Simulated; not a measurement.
# One crystal, many levels of theory: Cu2O (Cuprite), part 2 of 2

Wanted: a ladder of band gaps for Cu2O (Cuprite), from density functionals to G0W0.

Density functionals, hybrids and G0W0, plane waves, PAW. Known limits of the many-body steps: finite bands, screening cutoff and k mesh; no spin-orbit coupling in G0W0; no spin polarisation; d shells not analysed.

So far. Step 5 (PBE0 on the 4×4×4 mesh): Over mesh and listed points the gap is 2.757 eV, direct, at k = Γ. PBE0 against HSE06: 2.757 − 2.005 = +0.752 eV, with the same mesh, files and cutoff, and both edges at the same k points. Step 6 (G0W0@LDA, 4×4×4 mesh, 612 empty bands, screening to 230 …): Over 8 of 10 irreducible mesh points the G0W0 gap is 1.383 eV, direct, at k = Γ. The LDA gap of this run on the mesh is 0.538 eV.

The database entry behind the starting cell differs from later determinations by our own check (0.1 to 0.3 % short, probably kX units), so it need not match the best structure at ambient conditions.

In doubt: masses and optical values from hybrid runs of this build are listed as unsure (step 7), which bears on the screening that GW takes from such a start; one-shot GW on d or f shells is unsure (steps 6, 7, 8), so the values of those runs are not to be relied on.

## 7. G0W0@HSE06, 4×4×4 mesh, 612 empty bands, screening to 230 eV

This step: G0W0 on HSE06, plane waves, PAW.

The input, input.yaml:

```yaml
crystal:
  lattice:
    - [4.26, 0.0, 0.0]
    - [0.0, 4.26, 0.0]
    - [0.0, 0.0, 4.26]
  atoms:
    - { symbol: Cu, position: [0.25, 0.25, 0.25] }
    - { symbol: Cu, position: [0.25, 0.75, 0.75] }
    - { symbol: Cu, position: [0.75, 0.75, 0.25] }
    - { symbol: Cu, position: [0.75, 0.25, 0.75] }
    - { symbol: O, position: [0.0, 0.0, 0.0] }
    - { symbol: O, position: [0.5, 0.5, 0.5] }
kpoints:
  mp_grid: { grid: [4, 4, 4] }
hamiltonian:
  xc: hse06
scf:
  occupations: { method: fixed }
gw:
  n_empty_bands: 612
  ecut_chi: 230.0
  qp_bands: [v2, c2]
  qp_kpoints: band_edges
  screening: { model: contour_deformation }
```

Launch:

```console
> dft run input.yaml --threads 3 --pin off --max-ram 92160MiB --backend cuda --events-out ev --progress --plain --runs-dir out --devices 1 --max-vram 13GiB  # rebuilt from the run's record
```

Numbers of over 12 decimals in the logs are rounded to 6 here.

What it wrote:

```text
GPUs: using 1 of 1 available (devices: 1).
[...]
GPU FFT provider: cuFFT
GPU libraries: cuBLAS 13.8.2, cuFFT 12.4.0, cuSOLVER 12.3.4
Crystal: 6 atoms, lattice volume = 77.309 Å³
Basis set: ecut = 420 eV, 1503 PW (Γ)
Bands: 53, of which v1, the nominal top of the filled ones, is band 44 counted from 1 (43 counted from 0)
Symmetry: 48 space group operations
[...]
k-points: 10 of 64
[...]
1    45     12.5290   -25.8344    -2.4568   -28.9887  0.7442    13.2331    13.2265  root
     1    46     13.3638    -8.2548    -3.4526   -11.7338  0.8063    13.3903    13.3903  root
[...]
9    43      9.1820   -40.1528     5.9943   -34.6945  0.7083     9.7122     9.7181  root
     9    44      9.1820   -40.1528     5.9943   -34.6945  0.7083     9.7122     9.7181  root
     9    45     13.7757    -8.5329    -3.7356   -12.3367  0.7955    13.8439    13.8438  root
     9    46     13.7757    -8.5329    -3.7356   -12.3367  0.7955    13.8439    13.8438  root
[key lines of the parts left out:]
Free energy (F): -27629.011459 eV
Fermi energy:    9.952715 eV
```

Elapsed: 62 s, on 1 × NVIDIA H100 80GB HBM3 (shared by 6 runs) with 3 threads of AMD EPYC 7R13 (Zen 3), shared host; peak memory 2.1 GiB.

This step gave:

- bands summed: 656
- RPA ε∞ on this mesh (eigenvalues): 5.725, 5.725, 5.725
- plane waves in the screening matrix: 619
- G0W0 gap over the corrected points: 1.913 eV
- k of the valence top: 0, 0, 0
- k of the conduction bottom: 0, 0, 0
- starting gap on the mesh: 2.005 eV
- Z at the valence top: 0.7168
- Z at the conduction bottom: 0.8150
- least direct G0W0 gap over the corrected points: 1.913 eV

Over 8 of 10 irreducible mesh points the G0W0 gap is 1.913 eV, direct, at k = Γ. The HSE06 gap of this run on the mesh is 2.005 eV. Other states bound it: the two that bound the G0W0 gap lie 2.491 eV apart in HSE06, so state for state the correction is 1.913 − 2.491 = −0.578 eV, while gap against gap it is 1.913 − 2.005 = −0.092 eV. G0W0@HSE06 against G0W0@LDA with 656 bands: 1.913 − 1.383 = +0.530 eV, with the same mesh, files and cutoffs, and both edges at the same k points.

## 8. G0W0@r2SCAN, 4×4×4 mesh, 612 empty bands, screening to 230 eV

This step: G0W0 on r2SCAN, plane waves, PAW.

Edit input.yaml of step 7 so:

```diff
@@ -15,3 +15,3 @@
 hamiltonian:
-  xc: hse06
+  xc: r2scan
 scf:
```

What it wrote:

```text
GPUs: using 1 of 1 available (devices: 1).
[...]
GPU FFT provider: cuFFT
GPU libraries: cuBLAS 13.8.2, cuFFT 12.4.0, cuSOLVER 12.3.4
Crystal: 6 atoms, lattice volume = 77.309 Å³
Basis set: ecut = 500 eV, 1935 PW (Γ), exchange–correlation on 128×128×128 points (64 copies of the dense FFT grid, shifted against one another)
Bands: 53, of which v1, the nominal top of the filled ones, is band 44 counted from 1 (43 counted from 0)
[...]
1    46     13.1981    -9.5033    -3.3070   -12.8057  0.7680    13.1935    13.1935  root
[...]
9    43     10.2101   -41.5499     6.9360   -34.5622  0.6541    10.1583    10.1584  root
     9    44     10.2101   -41.5499     6.9360   -34.5622  0.6541    10.1583    10.1584  root
     9    45     13.5186    -8.9073    -3.8092   -12.8142  0.7595    13.6165    13.6163  root
     9    46     13.5186    -8.9073    -3.8092   -12.8142  0.7595    13.6165    13.6163  root
[key lines of the parts left out:]
SCF converged after 8 iterations
Free energy (F): -27659.828234 eV
Fermi energy:    10.807853 eV
```

Elapsed: 34 s, on 1 × NVIDIA H100 80GB HBM3 (shared by 6 runs) with 3 threads; peak memory 2.2 GiB; 54 s of CPU time.

This step gave:

```yaml
bands_summed: 656
rpa_eps_infinity_on_this_mesh_eigenvalues: 9.030, 9.030, 9.030
plane_waves_in_the_screening_matrix: 619
g0w0_gap_over_the_corrected_points: 1.375 eV
k_of_the_valence_top: 0, 0, 0
k_of_the_conduction_bottom: 0, 0, 0
starting_gap_on_the_mesh: 0.7712 eV
z_at_the_valence_top: 0.6658
z_at_the_conduction_bottom: 0.7811
least_direct_g0w0_gap_over_the_corrected_points: 1.375 eV
```

Over 8 of 10 irreducible mesh points the G0W0 gap is 1.375 eV, direct, at k = Γ. The r2SCAN gap of this run on the mesh is 0.771 eV. Other states bound it: the two that bound the G0W0 gap lie 1.478 eV apart in r2SCAN, so state for state the correction is 1.375 − 1.478 = −0.103 eV, while gap against gap it is 1.375 − 0.771 = +0.604 eV. G0W0@r2SCAN against G0W0@HSE06 with 656 bands: 1.375 − 1.913 = −0.538 eV. The runs also differ in plane-wave cutoff (420 eV and 500 eV), so how much of this comes from the start alone is not known.

## 9. All levels together

Each gap is the least one over the points named; times are wall times on shared hosts, not benchmarks. A G0W0 time includes the run's own self-consistent start. Runs with listed points see these and the mesh alone, so an edge that moves elsewhere is missed. Rows marked * are further runs, not shown as steps, whose inputs differ from the G0W0 step on the same start in the columns given; solver thresholds can differ too.

```
      level   mesh       files, cutoff  bands summed, screening                           points  gap (eV)  valence top  conduction bottom  least direct gap (eV)   time
        LDA  6×6×6  soft_2 PAW, 420 eV                        -                    mesh and path     0.538            Γ                  Γ                  0.538  4.5 s
     r2SCAN  6×6×6  soft_2 PAW, 500 eV                        -           mesh and listed points     0.771            Γ                  Γ                  0.771  5.7 s
      HSE06  4×4×4  soft_2 PAW, 420 eV                        -           mesh and listed points     2.005            Γ                  Γ                  2.005   17 s
       PBE0  4×4×4  soft_2 PAW, 420 eV                        -           mesh and listed points     2.757            Γ                  Γ                  2.757   18 s
  G0W0@LDA*  4×4×4  soft_2 PAW, 420 eV               144, 69 eV  8 of 10 irreducible mesh points     1.425            Γ                  Γ                  1.425   15 s
  G0W0@LDA*  4×4×4  soft_2 PAW, 420 eV              328, 138 eV  8 of 10 irreducible mesh points     1.380            Γ                  Γ                  1.380   19 s
   G0W0@LDA  4×4×4  soft_2 PAW, 420 eV              656, 230 eV  8 of 10 irreducible mesh points     1.383            Γ                  Γ                  1.383   40 s
 G0W0@HSE06  4×4×4  soft_2 PAW, 420 eV              656, 230 eV  8 of 10 irreducible mesh points     1.913            Γ                  Γ                  1.913   62 s
G0W0@r2SCAN  4×4×4  soft_2 PAW, 500 eV              656, 230 eV  8 of 10 irreducible mesh points     1.375            Γ                  Γ                  1.375   34 s
```

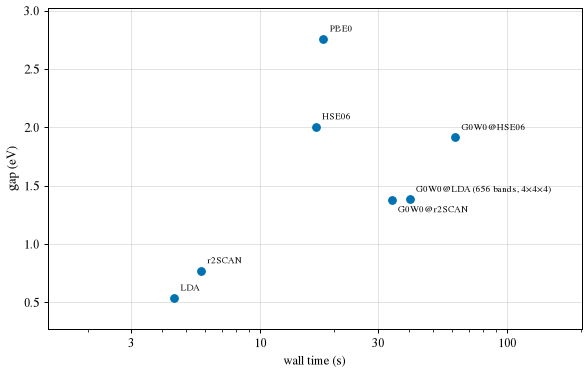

Gap against wall time for the runs shown as steps.

## 10. What came out

```yaml
lda_over_mesh_and_path: 0.538 eV
r2scan_over_mesh_and_listed_points: 0.771 eV
hse06_over_mesh_and_listed_points: 2.005 eV
pbe0_over_mesh_and_listed_points: 2.757 eV
g0w0_lda_656_bands_4x4x4_over_8_of_10_irreducible_mesh_points: 1.383 eV
g0w0_hse06_over_8_of_10_irreducible_mesh_points: 1.913 eV
g0w0_r2scan_over_8_of_10_irreducible_mesh_points: 1.375 eV
known_limits: finite bands, screening cutoff and k mesh; no spin-orbit coupling in G0W0; no spin polarisation; d shells not analysed
```

**Reading.** The rows run from 0.538 eV (LDA) to 2.757 eV (PBE0). They differ in mesh, plane-wave cutoff, bands and screening cutoff of G0W0 and the points over which the gap was sought as well as in level, so only pairs that share these are like for like. PBE0 against HSE06: 2.757 − 2.005 = +0.752 eV, with the same mesh, files and cutoff, and both edges at the same k points. G0W0@HSE06 against G0W0@LDA with 656 bands: 1.913 − 1.383 = +0.530 eV, with the same mesh, files and cutoffs, and both edges at the same k points. G0W0@LDA (656 bands, 4×4×4) moves the gap of its own start on the mesh by 1.383 − 0.538 = +0.845 eV, between the same two levels. Both edges that LDA shows over mesh and path lie at k points where levels were corrected. Levels at other points were not corrected, so a lower G0W0 gap elsewhere in the zone is not ruled out. G0W0@HSE06 moves the gap of its own start on the mesh by 1.913 − 2.005 = −0.092 eV, with other states at the edges (they lie 2.491 eV apart at the start). Both edges that HSE06 shows over mesh and listed points lie at k points where levels were corrected. Levels at other points were not corrected, so a lower G0W0 gap elsewhere in the zone is not ruled out. G0W0@r2SCAN moves the gap of its own start on the mesh by 1.375 − 0.771 = +0.604 eV, with other states at the edges (they lie 1.478 eV apart at the start). Both edges that r2SCAN shows over mesh and listed points lie at k points where levels were corrected. Levels at other points were not corrected, so a lower G0W0 gap elsewhere in the zone is not ruled out. For G0W0@LDA: from 144 bands and 69 eV to 656 bands and 230 eV the gap moves by 1.383 − 1.425 = −0.042 eV (rung by rung 1.425, 1.380, 1.383 eV); bands and screening cutoff rise together, so their parts are not told apart. The gap turns back along the series (1.425, 1.380, 1.383 eV), so no line is drawn and the limit is not known. The other G0W0 rows are shown at one basis each (656 bands), so their distance from the limit is not known here. The G0W0 runs are scalar-relativistic. The runs have no spin polarisation, and the cell holds Cu; whether a magnetic state lies lower is not shown here. One-shot GW is known to converge slowly in bands for compounds with shallow d shells. The cell holds Cu; the filling of the d shell and its place against the gap were not analysed here. No pair of G0W0 runs that differ in the mesh alone is shown (4×4×4 is a supercell whose nearest images lie 17 Å apart), so the error from the mesh is not known here. G0W0@LDA runs of this series with other atomic data on the same mesh, not shown as steps, give 1.402 eV (hard PAW, 930 eV, 951 bands, screening to 299 eV); where bands and cutoffs differ too, the part of the files is not isolated.

[Paths, hosts, dates, memory and timing lines, banners, echoed tables and standing remarks are left out of the program output.]

[Logs are printed without paths, hosts, clocks, repeated set-up lines and the standing remarks that a program may print on its own settings, such as how far it seeks lower states.]

[Runs of the session that timed out or met a known fault of the program may be left out.]

[Cells called generated may have been cut or substituted from an entry of the Crystallography Open Database or the Materials Project.]

[Hosts, paths, dates, database ids (printed as entryN), source tags and the programs' standing remarks are cut or masked in the printed files.]

[Where an RPA ε∞ is given, it is that of the G0W0 mesh and is not shown converged in it. Names of k-points follow the symmetry that the program found, which can be lower than the space group named. Band edges on a path are those of the sampled points; other points can move an edge, and change direct to indirect where valleys lie close.]

[Hybrid gaps are those of their k-mesh and are not shown converged in it.]
